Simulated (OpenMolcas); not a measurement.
Run report: Ti²⁺, multiconfigurational calculation

System: Ti²⁺, among 6 point charges of −1 e at 1.89 Å, tetragonal octahedron (D4h), axial distortion 0.91, whose field is part of the energies.
Method: state-averaged CASSCF, active space 2 electrons in the shell 3d, basis ANO-RCC-VTZP, DKH2 scalar Hamiltonian, spin-orbit coupling by RASSI with atomic mean-field integrals (OpenMolcas).

## Key numbers

| quantity | value |
| --- | --- |
| outcome | converged |
| energy of the lowest spin-free term | −855.57455 hartree |
| energy of the lowest spin-orbit level | −855.57499 hartree |
| largest spread among components of a term | 0.0 cm⁻¹ |
| hardware | 1 CPU thread, shared host |
| wall time | 12 s |

## Notes

Without dynamic correlation the splittings between terms come out too large, often by 20 to 50 %. Caveats: point charges lack covalency, field too small at true ligand charges.

## The input
```
&GATEWAY
Coord
1

Ti 0.0 0.0 0.0
Basis=ANO-RCC-VTZP
Group=XYZ
NoMove
AngMom=0.0 0.0 0.0
AMFI
XField
3 Angstrom 0
1.890000 0.000000 0.000000 -1.000000
0.000000 1.890000 0.000000 -1.000000
0.000000 0.000000 1.719900 -1.000000
&SEWARD
&RASSCF
FileOrb=start.orb
Symmetry=1
Spin=3
nActEl=2 0 0
Inactive=3 6
Ras2=5 0
CIRoot=10 10 1
SDav=10
CIMx=300
Iter=120 100
PrWF=0.3
OrbListing=Nothing
MaxOrb=0
SupSym
1
15 4 5 6 7 8 12 13 14 15 16 17 18 19 20 21
0
>>> COPY $Project.JobIph JOB001
&RASSCF
FileOrb=start.orb
Symmetry=1
Spin=1
nActEl=2 0 0
Inactive=3 6
Ras2=5 0
CIRoot=15 15 1
SDav=15
CIMx=300
Iter=120 100
PrWF=0.3
OrbListing=Nothing
MaxOrb=0
SupSym
1
15 4 5 6 7 8 12 13 14 15 16 17 18 19 20 21
0
LevShft=1.5
>>> COPY $Project.JobIph JOB002
&RASSI
NrOfJobIphs=2 10 15
1 2 3 4 5 6 7 8 9 10
1 2 3 4 5 6 7 8 9 10 11 12 13 14 15
IphNames
JOB001
JOB002
EJob
SpinOrbit
DIPRint=1.0
SOCoupling=1000.0
Subsets=2
Property=9
'ANGMOM' 1 'ANGMOM' 2 'ANGMOM' 3 'MLTPL  1' 1 'MLTPL  1' 2 'MLTPL  1' 3
'AMFI' 1 'AMFI' 2 'AMFI' 3
SOProperty=3
'ANGMOM' 1 'ANGMOM' 2 'ANGMOM' 3
```

The file start.orb holds starting orbitals from an earlier step. A driver script formed the levels outside the program, from RASSI's spin-orbit matrix and the active-space energies, averaged over the components of each term or state.

## The program's output (extracts)
```
--- SEWARD ---
Basis set label: TI.ANO-RCC...6S5P3D2F1G.

      Electronic valence basis set:
      ------------------
      Associated Effective Charge  22.000000 au
      Associated Actual Charge     22.000000 au
      Nuclear Model: Point charge

      Shell  nPrim  nBasis  Cartesian Spherical Contaminant
         s      21       6        X
         p      15       5        X
         d      10       3                 X
         f       6       2                 X
         g       4       1                 X
                  Relativistic Douglas-Kroll-Hess integrals:
                    - DKH order of Hamiltonian: 2
                    - DKH order of Properties : 0
                  Atomic mean-field integrals
--- RASSCF ---
Wave function specifications:
      -----------------------------

      Number of closed shell electrons          18
      Number of electrons in active shells       2
      Max number of holes in RAS1 space          0
      Max nr of electrons in RAS3 space          0
      Number of inactive orbitals                9
      Number of active orbitals                  5
      Number of secondary orbitals              45
      Spin quantum number                      1.0
      State symmetry                             1
Orbital specifications:
      -----------------------

      Symmetry species                           1   2
                                                ag  au
      Frozen orbitals                            0   0
      Inactive orbitals                          3   6
      Active orbitals                            5   0
      RAS1 orbitals                              0   0
      RAS2 orbitals                              5   0
      RAS3 orbitals                              0   0
      Secondary orbitals                        22  23
      Deleted orbitals                           0   0
      Number of basis functions                 30  29
      Number of CSFs                            10
      Number of root(s) required                10
      Iter CI   SX   CI       RASSCF       Energy    max ROT     max BLB   max BLB  Level Ln srch  Step   QN
          iter iter root      energy       change     param      element    value   shift minimum  type update
 Nr of preliminary CI iterations:   1
        1   1   17    0  -855.51503081    0.00E+00  -2.12E-01*   6  12 2 -6.38E-02*  0.01   0.00    SX    NO
        2   1   18    0  -855.52444415   -9.41E-03*  1.39E-01*   4  10 2  4.31E-02*  0.05   0.00    SX    NO
        3   1   17    0  -855.52236194    2.08E-03* -1.67E-01*   6  12 2 -4.10E-02*  0.00   0.00    SX    NO
        4   1   18    0  -855.51909934    3.26E-03*  2.93E-01*   4  10 2  5.56E-02*  0.09   0.00    SX    NO
        5   1   16    0  -855.50249650    1.66E-02*  8.52E-02    4  10 2 -8.87E-02*  0.00   0.38    LS   YES
        6   1   17    0  -855.52052620   -1.80E-02*  1.26E-01*   4  10 2 -4.37E-02*  0.00   2.14    QN   YES
        7   1   16    0  -855.52769346   -7.17E-03*  2.77E-02    6  12 2 -4.39E-03*  0.03   0.89    QN   YES
        8   1   16    0  -855.52778318   -8.97E-05*  1.07E-02    6  12 2 -2.61E-03*  0.02   0.60    QN   YES
        9   1   14    0  -855.52785720   -7.40E-05* -7.79E-04    1  10 2 -3.79E-04*  0.02   1.06    QN   YES
       10   1   12    0  -855.52785779   -5.94E-07* -3.60E-04    6  12 2 -1.45E-04*  0.02   0.83    QN   YES
       11   1   11    0  -855.52785783   -4.49E-08*  1.23E-04    4  10 2 -3.52E-05   0.02   0.80    QN   YES
       12   1    9    0  -855.52785784   -6.11E-09   7.54E-05    4  10 2  1.62E-05   0.02   0.79    QN   YES
      Convergence after 12 iterations
       13   1    9    0  -855.52785784   -5.04E-10   7.54E-05    4  17 1  5.57E-06   0.02   0.79    QN   YES
      Natural orbitals and occupation numbers for root  1
      sym 1:   0.939872   0.060128   0.060128   0.939872   0.000000
      Natural orbitals and occupation numbers for root  2
      sym 1:   0.939872   0.939872  -0.000000   0.060128   0.060128
      Natural orbitals and occupation numbers for root  3
      sym 1:   0.887036   0.112964   0.000000   0.887036   0.112964
::    RASSCF root number  1 Total energy:   -855.57454892
::    RASSCF root number  2 Total energy:   -855.57454892
::    RASSCF root number  3 Total energy:   -855.56849952
::    RASSCF root number  4 Total energy:   -855.54051664
::    RASSCF root number  5 Total energy:   -855.54051664
::    RASSCF root number  6 Total energy:   -855.53303230
::    RASSCF root number  7 Total energy:   -855.49947194
::    RASSCF root number  8 Total energy:   -855.49313211
::    RASSCF root number  9 Total energy:   -855.47715571
::    RASSCF root number 10 Total energy:   -855.47715571
--- RASSCF ---
Wave function specifications:
      -----------------------------

      Number of closed shell electrons          18
      Number of electrons in active shells       2
      Max number of holes in RAS1 space          0
      Max nr of electrons in RAS3 space          0
      Number of inactive orbitals                9
      Number of active orbitals                  5
      Number of secondary orbitals              45
      Spin quantum number                      0.0
      State symmetry                             1
Orbital specifications:
      -----------------------

      Symmetry species                           1   2
                                                ag  au
      Frozen orbitals                            0   0
      Inactive orbitals                          3   6
      Active orbitals                            5   0
      RAS1 orbitals                              0   0
      RAS2 orbitals                              5   0
      RAS3 orbitals                              0   0
      Secondary orbitals                        22  23
      Deleted orbitals                           0   0
      Number of basis functions                 30  29
      Number of CSFs                            15
      Number of root(s) required                15
      Iter CI   SX   CI       RASSCF       Energy    max ROT     max BLB   max BLB  Level Ln srch  Step   QN
          iter iter root      energy       change     param      element    value   shift minimum  type update
 Nr of preliminary CI iterations:   1
        1   1    7    0  -855.47294634    0.00E+00   1.06E-02    6  14 1 -6.33E-03*  1.01   0.00    SX    NO
        2   1    8    0  -855.47363294   -6.87E-04* -6.51E-03    4  11 2 -5.68E-03*  1.00   0.00    SX    NO
        3   1    8    0  -855.47391298   -2.80E-04*  4.61E-03    5  10 2 -3.44E-03*  1.00   0.00    SX    NO
        4   1    8    0  -855.47404493   -1.32E-04* -3.26E-03    5  10 2 -2.30E-03*  1.00   0.00    SX    NO
        5   1    8    0  -855.47410813   -6.32E-05*  4.76E-03    5  10 2 -1.56E-03*  0.99   2.50    LS   YES
        6   1    7    0  -855.47415921   -5.11E-05*  2.52E-03    4  11 2 -4.87E-04*  0.99   1.54    LS   YES
        7   1    7    0  -855.47416631   -7.10E-06*  2.71E-04    8  16 1  1.95E-04*  0.99   1.01    QN   YES
        8   1    6    0  -855.47416671   -3.96E-07*  2.98E-04    8  16 1  1.14E-04*  0.99   2.10    LS   YES
        9   1    6    0  -855.47416686   -1.50E-07*  1.28E-04    6  19 1  7.87E-05   0.99   1.00    QN   YES
       10   1    6    0  -855.47416691   -5.74E-08* -1.43E-04    5  13 2  5.16E-05   0.99   2.11    LS   YES
       11   1    5    0  -855.47416694   -2.21E-08* -3.51E-05    6  12 2 -8.20E-05   0.99   1.00    QN   YES
       12   1    5    0  -855.47416694   -5.26E-09   7.84E-06    3  10 1 -1.16E-05   0.99   1.15    QN   YES
      Convergence after 12 iterations
       13   1    5    0  -855.47416694   -2.41E-10   7.84E-06    6  15 2 -3.61E-06   0.99   1.15    QN   YES
      Natural orbitals and occupation numbers for root  1
      sym 1:   1.527631   0.221025   0.009795   0.221025   0.020523
      Natural orbitals and occupation numbers for root  2
      sym 1:   0.935863   0.935863   0.000000   0.064137   0.064137
      Natural orbitals and occupation numbers for root  3
      sym 1:   0.935863   0.064137  -0.000000   0.935863   0.064137
::    RASSCF root number  1 Total energy:   -855.52792486
::    RASSCF root number  2 Total energy:   -855.52597091
::    RASSCF root number  3 Total energy:   -855.52597091
::    RASSCF root number  4 Total energy:   -855.51758113
::    RASSCF root number  5 Total energy:   -855.51597367
::    RASSCF root number  6 Total energy:   -855.48185558
::    RASSCF root number  7 Total energy:   -855.48185558
::    RASSCF root number  8 Total energy:   -855.48102259
::    RASSCF root number  9 Total energy:   -855.47811256
::    RASSCF root number 10 Total energy:   -855.47201689
::    RASSCF root number 11 Total energy:   -855.45432659
::    RASSCF root number 12 Total energy:   -855.45432659
::    RASSCF root number 13 Total energy:   -855.42960591
::    RASSCF root number 14 Total energy:   -855.42728055
::    RASSCF root number 15 Total energy:   -855.33867980
--- RASSI ---
SPIN-FREE ENERGIES:
  (Shifted by EMIN (a.u.) =       -855.5745489193)

 SF State       Relative EMIN(au)   Rel lowest level(eV)    D:o, cm**(-1)      L_eff

     1             0.0000000000        0.0000000000              0.0000         2.9
     2             0.0000000000        0.0000000000              0.0000         2.9
     3             0.0060493945        0.1646124110           1327.6886         2.9
     4             0.0340322760        0.9260654084           7469.2212         2.9
     5             0.0340322760        0.9260654084           7469.2212         2.9
     6             0.0415166228        1.1297248582           9111.8455         3.0
    11             0.0466240577        1.2687052413          10232.7979         3.0
    12             0.0485780085        1.3218749530          10661.6405         2.7
    13             0.0485780085        1.3218749530          10661.6405         2.7
    14             0.0569677939        1.5501726443          12502.9856         2.7
    15             0.0585752479        1.5939136940          12855.7809         3.0
     7             0.0750769836        2.0429487997          16477.4933         1.0
     8             0.0814168104        2.2154642758          17868.9245         2.9
    16             0.0926933394        2.5223142607          20343.8365         3.5
    17             0.0926933394        2.5223142607          20343.8365         3.5
    18             0.0935263329        2.5449811684          20526.6574         3.9
    19             0.0964363574        2.6241669685          21165.3340         3.5
    10             0.0973932118        2.6502043032          21375.3393         1.2
     9             0.0973932118        2.6502043032          21375.3393         1.2
    20             0.1025320287        2.7900386358          22503.1792         3.5
    21             0.1202223307        3.2714162768          26385.7517         3.9
    22             0.1202223307        3.2714162768          26385.7517         3.9
    23             0.1449430099        3.9441002267          31811.3137         3.1
    24             0.1472683656        4.0073763779          32321.6702         3.2
    25             0.2358691153        6.4183256003          51767.2871         1.6
     Dipole printing threshold changed to   1.00000000E+00
Eigenvalues of complex Hamiltonian:
   -----------------------------------
  (Shifted by EMIN (a.u.) =       -855.5745489193)

 SO State       Relative EMIN(au)   Rel lowest level(eV)    D:o, cm**(-1)     J-value

     1            -0.0004364226        0.0000000000              0.0000         2.0
     2            -0.0004248890        0.0003138459              2.5313         2.0
     3            -0.0000285903        0.0110976834             89.5089         2.2
     4            -0.0000285903        0.0110976834             89.5089         2.2
     5             0.0003571039        0.0215929577            174.1589         1.9
     6             0.0004020434        0.0228158235            184.0220         2.1
     7             0.0060552603        0.1766476907           1424.7597         3.1
     8             0.0060552603        0.1766476907           1424.7597         3.1
     9             0.0060655988        0.1769290159           1427.0288         3.3
    10             0.0339301205        0.9351612784           7542.5844         2.5
    11             0.0339486680        0.9356659815           7546.6551         2.5
    12             0.0340113214        0.9373708668           7560.4059         2.7
    13             0.0340113214        0.9373708668           7560.4059         2.7
    14             0.0341218239        0.9403777942           7584.6584         2.5
    15             0.0341378941        0.9408150868           7588.1854         2.5
    16             0.0414877267        1.1408142197           9201.2872         2.5
    17             0.0414877267        1.1408142197           9201.2872         2.5
    18             0.0415310078        1.1419919602           9210.7863         2.7
    19             0.0466172991        1.2803969970          10327.0982         2.2
    20             0.0486219012        1.3349449980          10767.0575         2.2
    21             0.0486219012        1.3349449980          10767.0575         2.2
    22             0.0569740384        1.5622182298          12600.1398         2.0
    23             0.0585673585        1.6055746795          12949.8331         2.3
    24             0.0750767856        2.0548190769          16573.2335         1.6
    25             0.0750778778        2.0548487963          16573.4733         1.3
    26             0.0750778778        2.0548487963          16573.4733         1.3
    27             0.0814091251        2.2271308124          17963.0214         2.5
    28             0.0814091251        2.2271308124          17963.0214         2.5
    29             0.0814171444        2.2273490289          17964.7815         2.7
    30             0.0927133602        2.5347347201          20444.0143         2.6
    31             0.0927133602        2.5347347201          20444.0143         2.6
    32             0.0935291801        2.5569343100          20623.0660         1.5
    33             0.0962302080        2.6304330237          21215.8731         2.4
    34             0.0971468545        2.6553762443          21417.0538         1.2
    35             0.0973567845        2.6610887316          21463.1281         1.6
    36             0.0974042584        2.6623805607          21473.5474         1.5
    37             0.0974042584        2.6623805607          21473.5474         1.5
    38             0.0976335000        2.6686185436          21523.8601         1.2
    39             0.0976495064        2.6690540993          21527.3731         1.2
    40             0.1025641254        2.8027876960          22606.0073         2.9
    41             0.1202267371        3.2834118456          26482.5025         3.7
Weights of the five most important spin-orbit-free states for each spin-orbit state.

 SO State  Total energy (au)           Spin-free states, spin, and weights
 -------------------------------------------------------------------------------------------------------
    1        -0.000436       2 1.0  0.4997    1 1.0  0.4997    6 1.0  0.0003    5 1.0  0.0001    4 1.0  0.0001
    2        -0.000425       1 1.0  0.4998    2 1.0  0.4998    4 1.0  0.0001    5 1.0  0.0001   14 0.0  0.0001
    3        -0.000029       2 1.0  0.6731    1 1.0  0.3236    3 1.0  0.0031    6 1.0  0.0001   12 0.0  0.0000
    4        -0.000029       1 1.0  0.6731    2 1.0  0.3236    3 1.0  0.0031    6 1.0  0.0001   13 0.0  0.0000
    5         0.000357       1 1.0  0.4961    2 1.0  0.4961    3 1.0  0.0074    4 1.0  0.0001    5 1.0  0.0001
    6         0.000402       2 1.0  0.4999    1 1.0  0.4999    4 1.0  0.0001    5 1.0  0.0001   18 0.0  0.0000
    7         0.006055       3 1.0  0.9965    2 1.0  0.0029    4 1.0  0.0003    1 1.0  0.0002   12 0.0  0.0000
    8         0.006055       3 1.0  0.9965    1 1.0  0.0029    5 1.0  0.0003    2 1.0  0.0002   13 0.0  0.0000
    9         0.006066       3 1.0  0.9918    1 1.0  0.0037    2 1.0  0.0037    5 1.0  0.0003    4 1.0  0.0003
   10         0.033930       5 1.0  0.4995    4 1.0  0.4995   14 0.0  0.0006    8 1.0  0.0003    2 1.0  0.0001
   11         0.033949       5 1.0  0.4995    4 1.0  0.4995    6 1.0  0.0007    2 1.0  0.0001    1 1.0  0.0001
   12         0.034011       5 1.0  0.9976   12 0.0  0.0009   13 0.0  0.0006    6 1.0  0.0005    3 1.0  0.0004
```

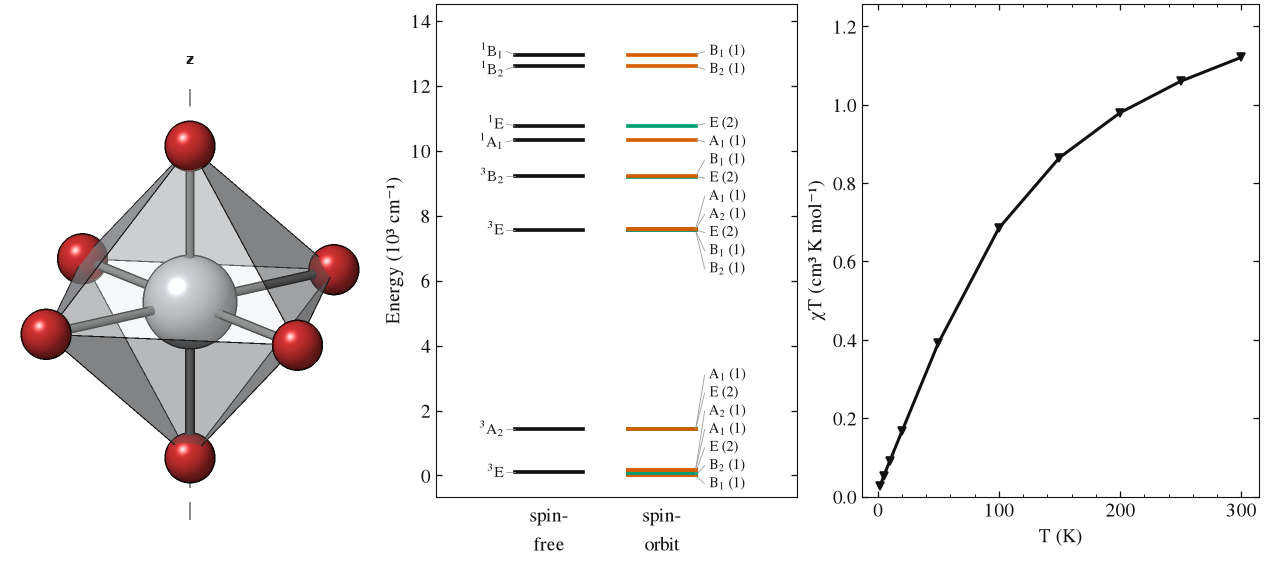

Fig. 1: Ti²⁺ (3d²) among 6 point charges of −1 e at 1.89 Å, arranged as: tetragonal octahedron (D4h), axial distortion 0.91, with its levels and susceptibility. Labels give the representation in O, Td, D4 or D3 as the site allows (double group for half-integer spin) where it could be assigned and, in brackets, the degeneracy; spin-free states, where drawn, share the zero of the spin-orbit levels. Powder susceptibility by Van Vleck's formula. The ground level is B₁, non-degenerate, 100 % from states of spin multiplicity 3. The next level lies at 2.5 cm⁻¹ (B₂). The lowest spin-free state is ³E, from the free-ion F term; of the same spin there follow at 1,330 cm⁻¹ (³A₂), 7,470 cm⁻¹ (³E) and 9,110 cm⁻¹ (³B₂) above it. χT is 0.0272 cm³ K mol⁻¹ at 2 K and 1.12 at 300 K, an effective moment of 2.99 μB.
